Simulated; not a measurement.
## CH7NO2Si: geometry relaxation

CH7NO2Si, computed with RKS PBE0-D4/def2-TZVP.

The geometry is a transition state displaced along its imaginary mode. The reaction was set up to form C2–H4 and to break Si1–C2 and N3–H4 (atoms counted from 1 in the order of the input); sticks are drawn by distance alone. Figures and captions count atoms from 1; the log counts them from 0 in places.

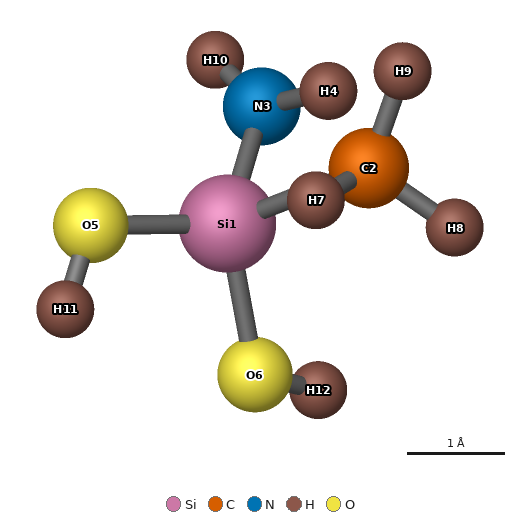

**Figure 1.** The structure as given in the input (ball-and-stick view, seen at a tilt; atoms are numbered from 1 in the order of the input).

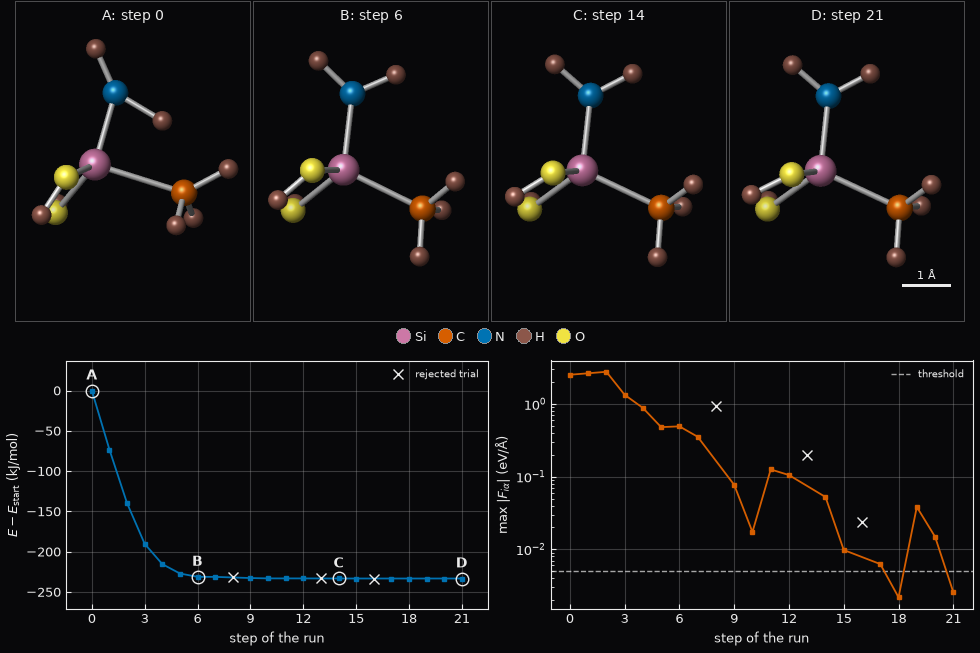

**Figure 2.** Frames of the relaxation (ball-and-stick view, seen at a tilt) above the curves, on which the letters mark them (the first geometry is step 0 here and step 1 in the log).

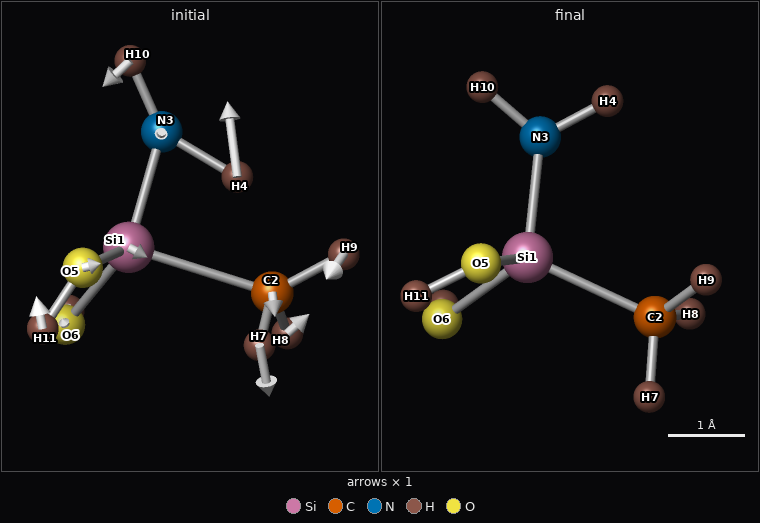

**Figure 3.** Before (left) and after (right) the relaxation, at one scale (ball-and-stick view, seen at a tilt). The white arrows give the displacements, at true length. The energy falls by 233.2 kJ/mol in 21 geometry steps. Largest force component: 2.5 eV/Å at the start, 0.0026 eV/Å at the end. The line search rejected the trial steps at points 8, 13, 16 (counted from 0) and went back. The atom that moves furthest after the best rigid fit is H4 (1.02 Å). Largest moves by element: H 1.02 Å, C 0.33 Å, Si 0.28 Å, O 0.25 Å, N 0.14 Å. Among the contacts that change: N3–H4 1.168 → 1.007 Å, Si1–C2 1.984 → 1.854 Å, Si1–N3 1.654 → 1.711 Å, C2–H7 1.071 → 1.092 Å. Among the angles that change: Si1–N3–H4 73.8° → 119.4°, H4–N3–H10 143.6° → 110.7°, Si1–C2–H9 131.4° → 111.0°. (Atoms are counted from 1 in the order of the input.)

These pictures come from the run below.

Input file
```yaml
crystal:
  periodic: [false, false, false]
  atoms:
    - {symbol: Si, position_ang: [-0.337719, 0.462447, 0.205055]}
    - {symbol: C, position_ang: [0.928315, -1.017375, -0.171518]}
    - {symbol: N, position_ang: [-0.386681, 0.858625, -1.400171]}
    - {symbol: H, position_ang: [0.418176, 0.019116, -1.295659]}
    - {symbol: O, position_ang: [0.301575, 1.486038, 1.307958]}
    - {symbol: O, position_ang: [-1.603662, -0.217674, 0.976780]}
    - {symbol: H, position_ang: [1.385201, -0.887645, 0.788855]}
    - {symbol: H, position_ang: [0.408384, -1.978610, -0.219631]}
    - {symbol: H, position_ang: [1.791560, -1.083734, -0.860455]}
    - {symbol: H, position_ang: [-0.655419, 1.676840, -1.951338]}
    - {symbol: H, position_ang: [-0.012379, 1.342723, 2.204426]}
    - {symbol: H, position_ang: [-2.237253, -0.660852, 0.415700]}
basis:
  gaussian: {orbitals: def2-TZVP}
hamiltonian: {xc: pbe0, dispersion: d4}
relax: {f_tol: 0.005, max_steps: 200}
```

Run as:
```bash
dft run in.yaml --threads 8 --pin off --events-out ev --progress --plain --max-ram 19148MiB
```

What the program printed
```
Functional definition: PBE0
  name "PBE0"
  cite "Adamo & Barone, J. Chem. Phys. 110, 6158 (1999) doi:10.1063/1.478522"
  cite "Perdew, Burke & Ernzerhof, Phys. Rev. Lett. 77, 3865 (1996) doi:10.1103/PhysRevLett.77.3865"
  parent pbe
  parameter a = 0.25
  parameter kappa = 0.804
  parameter beta = 0.06672455060314922
  exchange = (1 - a)*pbe_x(kappa = kappa, mu = beta*pi^2/3) + a*exact_x
  correlation = pbe_c(beta = beta)
1213 factors; their error is unknown
mean field evaluation 1: about -14591.6664 eV, gradient 9.4e1 eV
mean field evaluation 2: about -14579.2111 eV, gradient 1.2e2 eV
mean field evaluation 4: about -14607.0167 eV, gradient 5.5e0 eV
mean field evaluation 8: about -14607.0839 eV, gradient 7.9e-2 eV
mean field evaluation 16: about -14607.1238 eV, gradient 7.9e-5 eV
mean field -14607.12383913 eV, -536.8019000239 hartree, gradient 1.1e-5 eV, S^2 0.000000; 0 other end points of the search recorded, 0 dependent functions left out
the calculation of the forces begins
reference -14607.12386909 eV, -536.8019011247 hartree; 25, 25 occupied and 178, 178 virtual orbitals, 1213 factors
relax step   1: F+E_penalty+E_count = -14607.32301509 eV  Δ(F+E_penalty+E_count) = +0.000e0 eV  max|allowed force component| = 2.538e0 eV/Å  Δτ_max = 0.0000 Å  (28 SCF iters, accepted)
these checks for a lower state are left out or cut short: starts, cluster_reference, orbital_swaps, neighbouring_geometries, increment
1213 factors; their error is unknown
mean field -14607.88317887 eV, -536.8298052448 hartree, gradient 1.4e-5 eV, S^2 0.000000; 0 other end points of the search recorded, 0 dependent functions left out
[... from here on the field's lines of each further geometry are left out, up to the last ...]
relax step   2: F+E_penalty+E_count = -14608.08257049 eV  Δ(F+E_penalty+E_count) = -7.596e-1 eV  max|allowed force component| = 2.658e0 eV/Å  Δτ_max = 0.1900 Å  (30 SCF iters, accepted)
relax step   3: F+E_penalty+E_count = -14608.77193948 eV  Δ(F+E_penalty+E_count) = -6.894e-1 eV  max|allowed force component| = 2.789e0 eV/Å  Δτ_max = 0.1946 Å  (30 SCF iters, accepted)
relax step   4: F+E_penalty+E_count = -14609.29485729 eV  Δ(F+E_penalty+E_count) = -5.229e-1 eV  max|allowed force component| = 1.345e0 eV/Å  Δτ_max = 0.1947 Å  (29 SCF iters, accepted)
relax step   5: F+E_penalty+E_count = -14609.55532219 eV  Δ(F+E_penalty+E_count) = -2.605e-1 eV  max|allowed force component| = 8.861e-1 eV/Å  Δτ_max = 0.2000 Å  (28 SCF iters, accepted)
relax step   6: F+E_penalty+E_count = -14609.67603538 eV  Δ(F+E_penalty+E_count) = -1.207e-1 eV  max|allowed force component| = 4.821e-1 eV/Å  Δτ_max = 0.1995 Å  (28 SCF iters, accepted)
relax step   7: F+E_penalty+E_count = -14609.71901525 eV  Δ(F+E_penalty+E_count) = -4.298e-2 eV  max|allowed force component| = 4.939e-1 eV/Å  Δτ_max = 0.2000 Å  (29 SCF iters, accepted)
relax step   8: F+E_penalty+E_count = -14609.71943822 eV  Δ(F+E_penalty+E_count) = -4.230e-4 eV  max|allowed force component| = 3.551e-1 eV/Å  Δτ_max = 0.2000 Å  (36 SCF iters, accepted)
relax step   9: F+E_penalty+E_count = -14609.71885741 eV  Δ(F+E_penalty+E_count) = +5.808e-4 eV  max|allowed force component| = 9.414e-1 eV/Å  Δτ_max = 0.1935 Å  (29 SCF iters, rejected (line search))
relax step  10: F+E_penalty+E_count = -14609.73448798 eV  Δ(F+E_penalty+E_count) = -1.505e-2 eV  max|allowed force component| = 7.721e-2 eV/Å  Δτ_max = 0.0966 Å  (30 SCF iters, accepted)
relax step  11: F+E_penalty+E_count = -14609.73887100 eV  Δ(F+E_penalty+E_count) = -4.383e-3 eV  max|allowed force component| = 1.735e-2 eV/Å  Δτ_max = 0.0926 Å  (30 SCF iters, accepted)
relax step  12: F+E_penalty+E_count = -14609.73916256 eV  Δ(F+E_penalty+E_count) = -2.916e-4 eV  max|allowed force component| = 1.260e-1 eV/Å  Δτ_max = 0.0447 Å  (30 SCF iters, accepted)
relax step  13: F+E_penalty+E_count = -14609.73928459 eV  Δ(F+E_penalty+E_count) = -1.220e-4 eV  max|allowed force component| = 1.054e-1 eV/Å  Δτ_max = 0.0388 Å  (31 SCF iters, accepted)
relax step  14: F+E_penalty+E_count = -14609.73774675 eV  Δ(F+E_penalty+E_count) = +1.538e-3 eV  max|allowed force component| = 2.011e-1 eV/Å  Δτ_max = 0.1525 Å  (31 SCF iters, rejected (line search))
relax step  15: F+E_penalty+E_count = -14609.74010776 eV  Δ(F+E_penalty+E_count) = -8.232e-4 eV  max|allowed force component| = 5.253e-2 eV/Å  Δτ_max = 0.0748 Å  (30 SCF iters, accepted)
relax step  16: F+E_penalty+E_count = -14609.74038062 eV  Δ(F+E_penalty+E_count) = -2.729e-4 eV  max|allowed force component| = 9.789e-3 eV/Å  Δτ_max = 0.0174 Å  (31 SCF iters, accepted)
relax step  17: F+E_penalty+E_count = -14609.74034333 eV  Δ(F+E_penalty+E_count) = +3.729e-5 eV  max|allowed force component| = 2.397e-2 eV/Å  Δτ_max = 0.0102 Å  (31 SCF iters, rejected (line search))
relax step  18: F+E_penalty+E_count = -14609.74040550 eV  Δ(F+E_penalty+E_count) = -2.489e-5 eV  max|allowed force component| = 6.265e-3 eV/Å  Δτ_max = 0.0050 Å  (32 SCF iters, accepted)
relax step  19: F+E_penalty+E_count = -14609.74042627 eV  Δ(F+E_penalty+E_count) = -2.076e-5 eV  max|allowed force component| = 2.184e-3 eV/Å  Δτ_max = 0.0079 Å  (32 SCF iters, accepted)
relax step  20: F+E_penalty+E_count = -14609.74042658 eV  Δ(F+E_penalty+E_count) = -3.149e-7 eV  max|allowed force component| = 3.838e-2 eV/Å  Δτ_max = 0.0246 Å  (31 SCF iters, accepted)
relax step  21: F+E_penalty+E_count = -14609.74044706 eV  Δ(F+E_penalty+E_count) = -2.048e-5 eV  max|allowed force component| = 1.490e-2 eV/Å  Δτ_max = 0.0064 Å  (32 SCF iters, accepted)
the calculation of the forces begins
reference -14609.53565799 eV, -536.8905327322 hartree; 25, 25 occupied and 178, 178 virtual orbitals, 1213 factors
relax step  22: F+E_penalty+E_count = -14609.74045156 eV  Δ(F+E_penalty+E_count) = -4.494e-6 eV  max|allowed force component| = 2.565e-3 eV/Å  Δτ_max = 0.0020 Å  (32 SCF iters, accepted)
1213 factors; their error is unknown
mean field -14609.53562751 eV, -536.8905316121 hartree, gradient 1.4e-5 eV, S^2 0.000000; 1 other end points of the search recorded, 0 dependent functions left out
the calculation of the forces begins
reference -14609.53565799 eV, -536.8905327322 hartree; 25, 25 occupied and 178, 178 virtual orbitals, 1213 factors
Total energy: -14609.74048204 eV, -536.8980598772 hartree
Atom 0 at    -0.157651     0.248833     0.207737 Å, force     0.000057    -0.002565    -0.000616 eV/Å
Atom 1 at     1.023658    -1.176630     0.111823 Å, force     0.000242     0.000472    -0.000100 eV/Å
Atom 2 at    -0.499384     0.740461    -1.395302 Å, force     0.000411     0.000584    -0.002073 eV/Å
Atom 3 at     0.179099     0.570886    -2.119828 Å, force    -0.001205     0.000399     0.000717 eV/Å
Atom 4 at     0.490114     1.422845     1.159828 Å, force    -0.001279    -0.000453     0.001892 eV/Å
Atom 5 at    -1.575779    -0.114631     0.970949 Å, force    -0.000484     0.001449     0.000776 eV/Å
Atom 6 at     1.192368    -1.588689     1.109127 Å, force     0.000765     0.000056     0.000631 eV/Å
Atom 7 at     0.642364    -1.976413    -0.527389 Å, force    -0.000356     0.000775    -0.000157 eV/Å
Atom 8 at     1.992214    -0.856976    -0.281439 Å, force     0.001065    -0.000680     0.000101 eV/Å
Atom 9 at    -1.003724     1.594883    -1.572473 Å, force     0.000112    -0.000014    -0.000208 eV/Å
Atom 10 at    -0.050290     1.693902     1.903186 Å, force     0.001839     0.001223    -0.000210 eV/Å
Atom 11 at    -2.232891    -0.558573     0.433783 Å, force    -0.001167    -0.001244    -0.000754 eV/Å
Dipole moment:    -0.166339    -0.044695    -0.272332 e Å
```

Trajectory as extended XYZ (Å, eV, eV/Å), 9 of the 22 frames kept, from step=1 to step=22
```
12
Properties=species:S:1:pos:R:3:forces:R:3 step=1 energy=-14607.32301
Si   -0.3377    0.4624    0.2051    0.5542  -0.7224   0.0479
C     0.9283   -1.0174   -0.1715   -0.1789  -0.2687   0.6236
N    -0.3867    0.8586   -1.4002    0.3522  -0.5142   0.4687
H     0.4182    0.0191   -1.2957   -1.1358   2.2262  -2.5384
O     0.3016    1.4860    1.3080   -0.0870  -0.0118   0.0062
O    -1.6037   -0.2177    0.9768   -0.2963   0.1530   0.2769
H     1.3852   -0.8876    0.7889    0.6616  -0.5856   0.9075
H     0.4084   -1.9786   -0.2196    0.0408   0.1031   0.1826
H     1.7916   -1.0837   -0.8605   -0.5046   0.4779   0.0093
H    -0.6554    1.6768   -1.9513    0.6819  -0.8275   0.1132
H    -0.0124    1.3427    2.2044    0.0143   0.0859  -0.0203
H    -2.2373   -0.6609    0.4157   -0.1024  -0.1161  -0.0773
12
Properties=species:S:1:pos:R:3:forces:R:3 step=4 energy=-14609.29486
Si   -0.2623    0.3488    0.2260   -0.0621  -0.0344   0.7284
C     0.9596   -1.0511    0.0268   -0.5143  -0.3239  -0.4685
N    -0.3887    0.8424   -1.3874    0.6213  -1.3449   0.6445
H     0.3586    0.2382   -1.7364   -0.5404   0.9832  -1.0934
O     0.2877    1.4809    1.2798    0.0239   0.1159  -0.0533
O    -1.6418   -0.1741    0.9729   -0.1031   0.0556  -0.2860
H     1.5699   -1.1777    0.8949    0.4416  -0.0800   0.6941
H     0.4404   -2.0013   -0.1473    0.0225   0.0677   0.0322
H     1.6297   -0.9046   -0.8232    0.1271   0.0397   0.0503
H    -0.6390    1.6527   -1.8982   -0.0467   0.4523  -0.2553
H    -0.0501    1.3955    2.1740   -0.0157   0.0534  -0.0740
H    -2.2639   -0.6498    0.4182    0.0459   0.0154   0.0812
12
Properties=species:S:1:pos:R:3:forces:R:3 step=6 energy=-14609.67604
Si   -0.2009    0.3055    0.2077   -0.2142   0.1169   0.4821
C     0.9931   -1.1077    0.0860    0.0191  -0.1970  -0.0018
N    -0.4246    0.8260   -1.3880    0.2352  -0.3489  -0.1680
H     0.1767    0.3430   -2.0387   -0.1667   0.3123  -0.2167
O     0.3495    1.4998    1.1961    0.0505  -0.0163  -0.0826
O    -1.6067   -0.1478    0.9565    0.0655   0.0055  -0.0771
H     1.3581   -1.3935    1.0718    0.0092   0.0061   0.1197
H     0.5220   -1.9952   -0.3462   -0.0022   0.0212  -0.0470
H     1.8648   -0.8567   -0.5218    0.0226   0.0366  -0.0093
H    -0.8035    1.6848   -1.7401   -0.0185   0.0501   0.0582
H     0.0052    1.4821    2.0912   -0.0176   0.0148  -0.0610
H    -2.2335   -0.6402    0.4255    0.0171  -0.0015   0.0036
12
Properties=species:S:1:pos:R:3:forces:R:3 step=9 energy=-14609.71886 accepted=F
Si   -0.1772    0.2719    0.2003    0.2173  -0.0232  -0.2604
C     1.0044   -1.1654    0.1236    0.0218   0.0687  -0.0121
N    -0.4615    0.7854   -1.4066   -0.2049   0.3158  -0.1977
H     0.1706    0.5329   -2.1557   -0.1798   0.0760   0.2395
O     0.4160    1.5022    1.1144    0.3806  -0.1619  -0.8289
O    -1.5730   -0.1415    0.9746   -0.2140  -0.0659  -0.1510
H     1.1958   -1.5425    1.1348   -0.0091   0.0126  -0.1301
H     0.5978   -1.9854   -0.4797    0.0398   0.0683   0.0873
H     1.9641   -0.8651   -0.3133   -0.0889  -0.0419   0.0693
H    -0.9500    1.6583   -1.6067    0.3118  -0.4922   0.1131
H     0.0176    1.5942    1.9615   -0.3950   0.1439   0.9414
H    -2.2047   -0.6451    0.4529    0.1203   0.0997   0.1297
12
Properties=species:S:1:pos:R:3:forces:R:3 step=11 energy=-14609.73887
Si   -0.1751    0.2756    0.1887    0.0106   0.0096   0.0045
C     0.9997   -1.1595    0.1199    0.0163  -0.0173  -0.0049
N    -0.4797    0.7694   -1.4175   -0.0074  -0.0046   0.0172
H     0.1866    0.5548   -2.1403    0.0044   0.0051  -0.0092
O     0.4313    1.4912    1.1156   -0.0016  -0.0138  -0.0129
O    -1.5848   -0.1094    0.9558   -0.0119  -0.0022   0.0022
H     1.1840   -1.5409    1.1272   -0.0046   0.0065  -0.0083
H     0.5995   -1.9798   -0.4820    0.0049   0.0092   0.0029
H     1.9641   -0.8660   -0.3033   -0.0079   0.0041   0.0020
H    -0.9582    1.6352   -1.6097    0.0050  -0.0122   0.0028
H     0.0259    1.5945    1.9776   -0.0031   0.0045   0.0046
H    -2.1932   -0.6653    0.4679   -0.0046   0.0111  -0.0009
12
Properties=species:S:1:pos:R:3:forces:R:3 step=14 energy=-14609.73775 accepted=F
Si   -0.1607    0.2506    0.2034   -0.0088  -0.0385  -0.0030
C     1.0140   -1.1772    0.1123    0.0624  -0.0492  -0.0222
N    -0.5047    0.7484   -1.3988    0.0184  -0.0080   0.0299
H     0.1890    0.5840   -2.1109   -0.0294   0.0177  -0.0166
O     0.4874    1.4299    1.1476    0.0951  -0.0649  -0.1528
O    -1.5699   -0.1313    0.9735   -0.0497   0.0150  -0.0338
H     1.1874   -1.5813    1.1124    0.0025   0.0200   0.0013
H     0.6245   -1.9849   -0.5124   -0.0039   0.0175  -0.0112
H     1.9818   -0.8695   -0.2928   -0.0012  -0.0072   0.0053
H    -0.9772    1.6252   -1.5576    0.0047  -0.0218  -0.0295
H    -0.0572    1.7112    1.8785   -0.1181   0.0793   0.2011
H    -2.2143   -0.6053    0.4447    0.0280   0.0401   0.0315
12
Properties=species:S:1:pos:R:3:forces:R:3 step=17 energy=-14609.74034 accepted=F
Si   -0.1596    0.2522    0.2043    0.0061  -0.0032  -0.0145
C     1.0219   -1.1736    0.1124   -0.0010  -0.0007  -0.0036
N    -0.4967    0.7436   -1.3991   -0.0012  -0.0002  -0.0018
H     0.1782    0.5642   -2.1243    0.0033  -0.0015  -0.0039
O     0.4814    1.4337    1.1516   -0.0053   0.0014   0.0083
O    -1.5750   -0.1140    0.9697   -0.0155   0.0004   0.0240
H     1.1917   -1.5820    1.1110    0.0003  -0.0019   0.0022
H     0.6388   -1.9757   -0.5229    0.0020  -0.0018   0.0002
H     1.9902   -0.8566   -0.2836   -0.0012   0.0003  -0.0001
H    -0.9934    1.6019   -1.5784   -0.0025   0.0020   0.0004
H    -0.0439    1.6743    1.9161    0.0057   0.0054   0.0006
H    -2.2337   -0.5680    0.4432    0.0092  -0.0001  -0.0117
12
Properties=species:S:1:pos:R:3:forces:R:3 step=19 energy=-14609.74043
Si   -0.1597    0.2516    0.2057    0.0022   0.0008   0.0003
C     1.0219   -1.1741    0.1124   -0.0012  -0.0007   0.0000
N    -0.4976    0.7433   -1.3977   -0.0006  -0.0002  -0.0004
H     0.1769    0.5638   -2.1233    0.0000   0.0003   0.0000
O     0.4829    1.4314    1.1541    0.0001  -0.0002   0.0003
O    -1.5762   -0.1152    0.9703   -0.0009   0.0002  -0.0003
H     1.1933   -1.5821    1.1110    0.0003  -0.0002   0.0000
H     0.6387   -1.9768   -0.5220    0.0004  -0.0001  -0.0004
H     1.9894   -0.8565   -0.2850    0.0007   0.0000   0.0001
H    -0.9951    1.6012   -1.5771   -0.0002  -0.0006   0.0008
H    -0.0433    1.6795    1.9154   -0.0001   0.0009  -0.0001
H    -2.2311   -0.5660    0.4362   -0.0007  -0.0002  -0.0001
12
Properties=species:S:1:pos:R:3:forces:R:3 step=22 energy=-14609.74045
Si   -0.1577    0.2488    0.2077    0.0001  -0.0026  -0.0006
C     1.0237   -1.1766    0.1118    0.0002   0.0005  -0.0001
N    -0.4994    0.7405   -1.3953    0.0004   0.0006  -0.0021
H     0.1791    0.5709   -2.1198   -0.0012   0.0004   0.0007
O     0.4901    1.4228    1.1598   -0.0013  -0.0005   0.0019
O    -1.5758   -0.1146    0.9709   -0.0005   0.0014   0.0008
H     1.1924   -1.5887    1.1091    0.0008   0.0001   0.0006
H     0.6424   -1.9764   -0.5274   -0.0004   0.0008  -0.0002
H     1.9922   -0.8570   -0.2814    0.0011  -0.0007   0.0001
H    -1.0037    1.5949   -1.5725    0.0001   0.0000  -0.0002
H    -0.0503    1.6939    1.9032    0.0018   0.0012  -0.0002
H    -2.2329   -0.5586    0.4338   -0.0012  -0.0012  -0.0008
```

Key numbers

| quantity | value |
| --- | --- |
| outcome | converged |
| total energy | −14609.7405 eV |
| mean-field energy | −14609.5357 eV |
| dispersion energy | −0.2048 eV |
| SCF solution under orbital rotations | stable |
| largest force (length of the vector) at the end | 0.003 eV/Å |
| dipole moment | 1.55 D |
| hardware | 8 threads of Intel Xeon @ 2.50GHz, 31 GiB of memory available, shared host |
| wall time | 47 s (CPU time 5 min) |
| peak memory | 0.55 GiB |
